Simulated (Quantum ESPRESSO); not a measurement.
# Li2O (Fm-3m): phonon frequency against volume, with a fit

Aim: the Grüneisen parameter and the pressure coefficient of an optical mode of Li2O (Fm-3m).

Main program and level: Quantum ESPRESSO 7.5; DFT LDA, scalar-relativistic, plane waves, GBRV ultrasoft pseudopotentials.

## 1. The relaxed structure

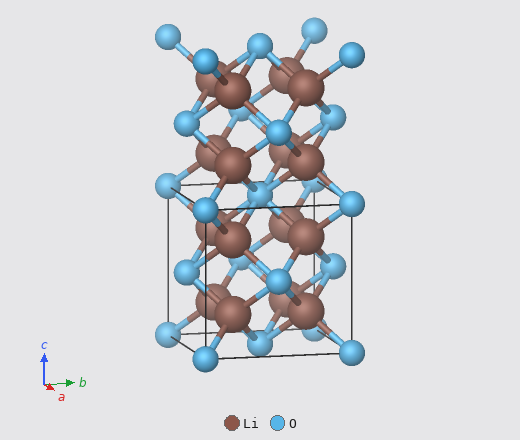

Start, viewed slightly off an axis; lithium brown, oxygen blue. 1×1×2 cells are drawn. This picture shows the conventional cell, with its axes. Some periodic images of atoms are drawn too.

Structure file:

```cif
data_structure
_symmetry_space_group_name_H-M 'P 1'
_symmetry_Int_Tables_number 1
_cell_length_a 3.1817
_cell_length_b 3.1817
_cell_length_c 3.1817
_cell_angle_alpha 60.000
_cell_angle_beta 60.000
_cell_angle_gamma 60.000
_cell_volume 22.78
loop_
_atom_site_label
_atom_site_type_symbol
_atom_site_fract_x
_atom_site_fract_y
_atom_site_fract_z
_atom_site_occupancy
Li1 Li 0.75000 0.75000 0.75000 1
Li2 Li 0.25000 0.25000 0.25000 1
O3 O 0.00000 0.00000 0.00000 1
```

This is the cell after its relaxation at this level of theory, not the database cell from which that began.

## 2. Runs at several volumes

The relaxed cell is scaled uniformly; in this structure symmetry fixes all atoms, so nothing has to be relaxed anew. Each volume gets a ground state and a response at Γ. The mode followed is the highest one without the macroscopic field, of symmetry T2g; longitudinal polar modes lie higher. Cutoff 55 Ry, k mesh 8×8×8.

From the response at V/V₀ = 0.94:

Log:

```text
[banners, grids, parts of the stress and lines that vanish by symmetry left out]
Program PHONON v.7.5
     Reading xml data from directory:

[...]
Exchange-correlation= PZ
                           (   1   1   0   0   0   0   0)
[...]
kinetic-energy cut-off    =      55.0000  Ry
     charge density cut-off    =     440.0000  Ry
     convergence threshold     =      1.0E-18
[...]
Exchange-correlation= PZ
                           (   1   1   0   0   0   0   0)
[...]
q = (   0.0000000   0.0000000   0.0000000 )
     49 Sym.Ops. (with q -> -q+G )
     G cutoff =  773.2533  (  22419 G-vectors)     FFT grid: ( 40, 40, 40)
     G cutoff =  386.6267  (   7823 G-vectors)  smooth grid: ( 27, 27, 27)
     number of k points=    29
[...]
Mode symmetry, O_h (m-3m)  point group:
[...]
Dielectric constant
[...]
End of electric fields calculation
          Dielectric constant in cartesian axis
          (       2.901782898       0.000000000      -0.000000000 )
          (       0.000000000       2.901782898       0.000000000 )
          (      -0.000000000       0.000000000       2.901782898 )
          Effective charges (d Force / dE) in cartesian axis without acoustic sum rule applied (asr)
           atom    1  Li    Mean Z*:        0.87675
      Ex  (        0.87675       -0.00000       -0.00000 )
      Ey  (       -0.00000        0.87675        0.00000 )
      Ez  (       -0.00000        0.00000        0.87675 )
           atom    2  Li    Mean Z*:        0.87675
      Ex  (        0.87675       -0.00000        0.00000 )
      Ey  (       -0.00000        0.87675        0.00000 )
      Ez  (        0.00000        0.00000        0.87675 )
           atom    3  O     Mean Z*:       -1.75455
      Ex  (       -1.75455       -0.00000       -0.00000 )
      Ey  (       -0.00000       -1.75455        0.00000 )
      Ez  (       -0.00000        0.00000       -1.75455 )
          Effective charges Sum: Mean:       -0.00105
[...]
Effective charges (d Force / dE) in cartesian axis with asr applied:
           atom    1  Li    Mean Z*:        0.87710
[...]
atom    2  Li    Mean Z*:        0.87710
[...]
atom    3  O     Mean Z*:       -1.75420
[...]
Representation #   1 modes #   1   2   3
[...]
End of self-consistent calculation
     Convergence has been achieved
     Representation #   2 modes #   4   5   6
[...]
End of self-consistent calculation
     Convergence has been achieved
     Representation #   3 modes #   7   8   9
[...]
End of self-consistent calculation
     Convergence has been achieved
[...]
Dielectric constant in cartesian axis
          (       2.901782898       0.000000000      -0.000000000 )
          (       0.000000000       2.901782898       0.000000000 )
          (      -0.000000000       0.000000000       2.901782898 )
          Effective charges (d Force / dE) in cartesian axis without acoustic sum rule applied (asr)
           atom    1  Li    Mean Z*:        0.87675
      Ex  (        0.87675       -0.00000       -0.00000 )
      Ey  (       -0.00000        0.87675        0.00000 )
      Ez  (       -0.00000        0.00000        0.87675 )
           atom    2  Li    Mean Z*:        0.87675
      Ex  (        0.87675       -0.00000        0.00000 )
      Ey  (       -0.00000        0.87675        0.00000 )
      Ez  (        0.00000        0.00000        0.87675 )
           atom    3  O     Mean Z*:       -1.75455
      Ex  (       -1.75455       -0.00000       -0.00000 )
      Ey  (       -0.00000       -1.75455        0.00000 )
      Ez  (       -0.00000        0.00000       -1.75455 )
          Effective charges Sum: Mean:       -0.00105
[...]
Effective charges (d Force / dE) in cartesian axis with asr applied:
           atom    1  Li    Mean Z*:        0.87710
[...]
atom    2  Li    Mean Z*:        0.87710
[...]
atom    3  O     Mean Z*:       -1.75420
[...]
q = (    0.000000000   0.000000000   0.000000000 )
[...]
freq (    1) =      -0.647998 [THz] =     -21.614874 [cm-1]
     freq (    2) =      -0.647998 [THz] =     -21.614874 [cm-1]
     freq (    3) =      -0.647998 [THz] =     -21.614874 [cm-1]
     freq (    4) =      16.057043 [THz] =     535.605297 [cm-1]
     freq (    5) =      16.057043 [THz] =     535.605297 [cm-1]
     freq (    6) =      16.057043 [THz] =     535.605297 [cm-1]
     freq (    7) =      18.026453 [THz] =     601.297745 [cm-1]
     freq (    8) =      18.026453 [THz] =     601.297745 [cm-1]
     freq (    9) =      18.026453 [THz] =     601.297745 [cm-1]
[...]
Mode symmetry, O_h (m-3m)  point group:
     freq (   1-   3) =        -21.6  [cm-1]   --> T_1u G_15  G_4- I
     freq (   4-   6) =        535.6  [cm-1]   --> T_1u G_15  G_4- I
     freq (   7-   9) =        601.3  [cm-1]   --> T_2g G_25' G_5+ R

   JOB DONE.
```

One volume, V/V₀ = 0.97, is held back as a test.

| V/V₀ | volume (Å³/atom) | pressure (GPa) | ω (cm⁻¹) |
| --- | --- | --- | --- |
| 0.94 | 7.136 | 6.44 | 601.30 |
| 0.97 | 7.364 | 2.91 | held back |
| 1 | 7.592 | -0.13 | 560.84 |
| 1.03 | 7.819 | -2.75 | 542.25 |
| 1.06 | 8.047 | -5.01 | 525.05 |

## 3. The fit

The mode Grüneisen parameter is γ = −d ln ω / d ln V.

| ln(V/V₀) | ln ω |
| --- | --- |
| -0.0619 | 6.3991 |
| 0.0000 | 6.3294 |
| 0.0296 | 6.2957 |
| 0.0583 | 6.2635 |

A straight line through these points has the slope -1.129, so γ = 1.13; at V/V₀ = 0.97 it predicts ω = exp(6.3293 + 0.0344) = 580.37 cm⁻¹.

A parabola of pressure against ln V through V/V₀ = 0.97, 1 and 1.03 gives the bulk modulus B = −dP/d ln V = 94 GPa at V₀. With ω₀ from the fitted line the pressure coefficient follows as dω/dP = γ ω₀ / B = 1.13 × 560.7 / 94 = 6.73 cm⁻¹/GPa.

## 4. The run that was held back

Log:

```text
[banners, grids, parts of the stress and lines that vanish by symmetry left out]
[banner, memory and clock lines left out]
Program PHONON v.7.5

[...]
Exchange-correlation= PZ
                           (   1   1   0   0   0   0   0)
[...]
kinetic-energy cut-off    =      55.0000  Ry
     charge density cut-off    =     440.0000  Ry
     convergence threshold     =      1.0E-18
[...]
Exchange-correlation= PZ
                           (   1   1   0   0   0   0   0)
[...]
q = (   0.0000000   0.0000000   0.0000000 )
     49 Sym.Ops. (with q -> -q+G )
     G cutoff =  789.6192  (  23289 G-vectors)     FFT grid: ( 40, 40, 40)
     G cutoff =  394.8096  (   8099 G-vectors)  smooth grid: ( 30, 30, 30)
     number of k points=    29
[...]
Mode symmetry, O_h (m-3m)  point group:
[...]
Dielectric constant
[...]
End of electric fields calculation
          Dielectric constant in cartesian axis
          (       2.905278495       0.000000000       0.000000000 )
          (       0.000000000       2.905278495      -0.000000000 )
          (       0.000000000      -0.000000000       2.905278495 )
          Effective charges (d Force / dE) in cartesian axis without acoustic sum rule applied (asr)
           atom    1  Li    Mean Z*:        0.88213
      Ex  (        0.88213        0.00000       -0.00000 )
      Ey  (        0.00000        0.88213       -0.00000 )
      Ez  (        0.00000        0.00000        0.88213 )
           atom    2  Li    Mean Z*:        0.88213
      Ex  (        0.88213        0.00000        0.00000 )
[...]
(       0.000000000      -0.000000000       2.905278495 )
          Effective charges (d Force / dE) in cartesian axis without acoustic sum rule applied (asr)
           atom    1  Li    Mean Z*:        0.88213
      Ex  (        0.88213        0.00000       -0.00000 )
      Ey  (        0.00000        0.88213       -0.00000 )
      Ez  (        0.00000        0.00000        0.88213 )
           atom    2  Li    Mean Z*:        0.88213
      Ex  (        0.88213        0.00000        0.00000 )
      Ey  (        0.00000        0.88213        0.00000 )
      Ez  (        0.00000        0.00000        0.88213 )
           atom    3  O     Mean Z*:       -1.76523
      Ex  (       -1.76523       -0.00000       -0.00000 )
      Ey  (       -0.00000       -1.76523        0.00000 )
      Ez  (       -0.00000        0.00000       -1.76523 )
          Effective charges Sum: Mean:       -0.00096
[...]
Effective charges (d Force / dE) in cartesian axis with asr applied:
           atom    1  Li    Mean Z*:        0.88245
[...]
atom    2  Li    Mean Z*:        0.88245
[...]
atom    3  O     Mean Z*:       -1.76491
[...]
q = (    0.000000000   0.000000000   0.000000000 )
[...]
freq (    1) =      -0.594876 [THz] =     -19.842921 [cm-1]
     freq (    2) =      -0.594876 [THz] =     -19.842921 [cm-1]
     freq (    3) =      -0.594876 [THz] =     -19.842921 [cm-1]
     freq (    4) =      15.198071 [THz] =     506.953095 [cm-1]
     freq (    5) =      15.198071 [THz] =     506.953095 [cm-1]
     freq (    6) =      15.198071 [THz] =     506.953095 [cm-1]
     freq (    7) =      17.397876 [THz] =     580.330683 [cm-1]
     freq (    8) =      17.397876 [THz] =     580.330683 [cm-1]
     freq (    9) =      17.397876 [THz] =     580.330683 [cm-1]
[...]
Mode symmetry, O_h (m-3m)  point group:
     freq (   1-   3) =        -19.8  [cm-1]   --> T_1u G_15  G_4- I
     freq (   4-   6) =        507.0  [cm-1]   --> T_1u G_15  G_4- I
     freq (   7-   9) =        580.3  [cm-1]   --> T_2g G_25' G_5+ R
```

It gives 580.33 cm⁻¹ against the predicted 580.37 cm⁻¹, a miss of 0.04 cm⁻¹.

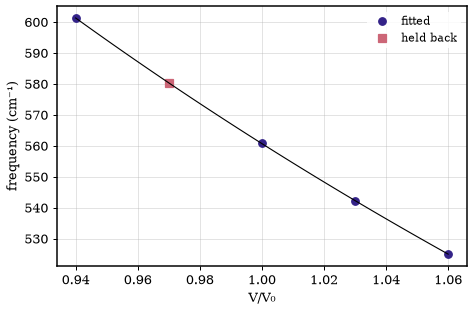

Frequency against volume, with the power-law fit.

## 5. Results

```
mode Grüneisen parameter : 1.129
bulk modulus             : 94.1 GPa
pressure coefficient     : 6.73 cm⁻¹/GPa
```

What this shows: The highest optical mode of Li2O (Fm-3m) without the LO-TO term stiffens by 6.73 cm⁻¹ a GPa near the relaxed volume, with γ = 1.13. The power law meets all 5 runs within 0.02 %. Such a coefficient turns a measured shift of this mode into a hydrostatic stress; uniaxial or biaxial stress splits the mode and needs deformation potentials. The acoustic modes of the response miss zero by 18 cm⁻¹, a numerical error that can touch the optical modes as well. These are harmonic values at zero temperature for the structure held cubic, which a run at Γ can't show to be stable; the bulk modulus rests on three points.

Wall times in the study that this comes from, which may hold more runs than are used here (LDA, Li2O, 3 atoms, k-mesh 8×8×8, cutoff 55 Ry), all on 4 MPI ranks of Intel Xeon at 2.60GHz (Ice Lake), shared host:

| program | run | runs | wall time |
| --- | --- | --- | --- |
| Quantum ESPRESSO's pw.x | SCF | 5 | 3 to 3.9 s each |
| Quantum ESPRESSO's ph.x | phonons by linear response | 5 | 32 to 38 s each |

Each time is that of one step. Some steps read the files of earlier runs, which need not all be listed here.

[Host names and launcher messages were left out of these logs when they were recorded.]

[Logs are printed without paths, hosts, clocks, repeated set-up lines and the standing remarks that a program may print on its own settings, such as how far it seeks lower states.]

[Hosts, paths, dates, database ids (printed as entryN), source tags and the programs' standing remarks are cut or masked in the printed files.]
